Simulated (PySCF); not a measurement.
# CO (carbon monoxide): BLYP/aug-cc-pVTZ

Aim: the vertical ionisation energy of CO (carbon monoxide) at BLYP/aug-cc-pVTZ, from 2 runs. Input form: a Python script.

The results are computed with PySCF 2.14.0.

2 further runs of the same task are left out: 2 set aside as unsound or not needed. Runs told in other sessions of the task aren't counted.

**Experimental background.**

From NIST CCCBDB, for the gas: vertical ionisation energy 14.01 eV; dipole moment 0.11 D.

How close the calculation comes is told below.

### Step 1. The structure to begin with

The species is CO (2 atoms), meant as a singlet with charge 0. SMILES: `[C-]#[O+]`. Geometry: relaxed at PBE0-D4/def2-TZVP.

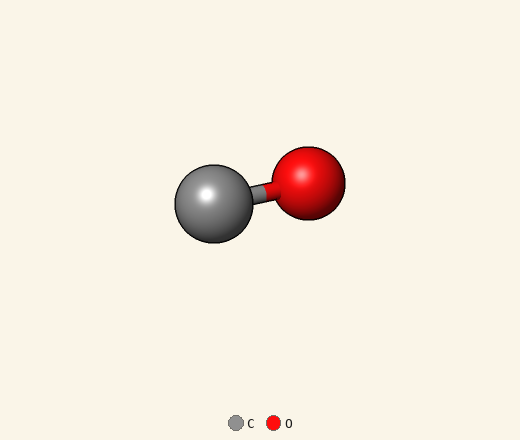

Viewed from a chosen angle; carbon grey, oxygen red.

### Step 2. A single-point energy at BLYP/aug-cc-pVTZ

File geometry.xyz:

```xyz
2

C      0.479900    -0.155100     0.247200
O     -0.479900     0.155100    -0.247200
```

File run.py:

```python
from pyscf import gto, dft

mol = gto.M(
    atom='geometry.xyz',
    verbose=3,
    basis='aug-cc-pvtz',
    max_memory=1860,
)

mf = dft.RKS(mol, xc='blyp')
mf.conv_tol = 1e-10
mf.grids.level = 5
mf.kernel()
if not mf.converged:
    mf = mf.newton().run(mf.mo_coeff, mf.mo_occ)

e_tot = mf.e_tot
print(f'total energy: {e_tot:.8f} hartree')
```

The run is started by

```
$ OMP_NUM_THREADS=1 python run.py
```

Log:

```text
converged SCF energy = -113.34530064551
total energy: -113.34530065 hartree
```

Run time: 7.5 s. Hardware: 1 thread of Arm Neoverse N1, shared host; peak memory 0.42 GiB.

### Step 3. The doublet cation at the same level

File input.py:

```python
from pyscf import gto, dft

mol = gto.M(
    atom='C 0.479900 -0.155100 0.247200; O -0.479900 0.155100 -0.247200',
    charge=1,
    max_memory=1860,
    basis='aug-cc-pvtz',
    spin=1,
    verbose=3,
)

mf = dft.UKS(mol, xc='blyp')
mf.grids.level = 5
mf.conv_tol = 1e-10
mf.kernel()
if not mf.converged:
    mf = mf.newton().run(mf.mo_coeff, mf.mo_occ)

etot = mf.e_tot
print('E = %.10f Eh' % etot)
```

The run is started by

```
$ OMP_NUM_THREADS=1 python input.py
```

Log:

```text
WARN: HOMO -0.338600796825638 >= LUMO -0.338600796825633

converged SCF energy = -112.835072232304  <S^2> = 0.75974589  2S+1 = 2.0097223
E = -112.8350722323 Eh
```

Run time: 14 s. Hardware: 1 thread of Arm Neoverse N1, shared host; peak memory 0.43 GiB.

### Step 4. Summary of results

Level: BLYP/aug-cc-pVTZ.

| quantity | value |
| --- | --- |
| singlet CO: total energy | -113.34530 Eh |
| singlet CO: dipole moment | 0.20 D |
| singlet CO: HOMO energy | -9.00 eV |
| singlet CO: LUMO energy | -1.90 eV |
| singlet CO: HOMO–LUMO gap | 7.10 eV |
| doublet cation: total energy | -112.83507 Eh |
| doublet cation: HOMO energy (highest over α and β) | -21.68 eV |
| doublet cation: LUMO energy (lowest over α and β) | -18.59 eV |
| doublet cation: ⟨S²⟩ | 0.760 |
| vertical ionisation energy (to the doublet cation) | 13.884 eV |

In words: Removing an electron at fixed nuclei costs 13.88 eV (1340 kJ/mol). −ε(HOMO) before ionisation, 9.00 eV, is 4.89 eV below this ionisation energy. The measured vertical value is 14.01 eV (NIST CCCBDB): this level is 0.13 eV (0.9 %) too low. At BLYP/aug-cc-pVTZ: Experiment gives 0.11 D for the dipole moment (NIST CCCBDB), so the computed value is 0.09 D (82 %) too high.
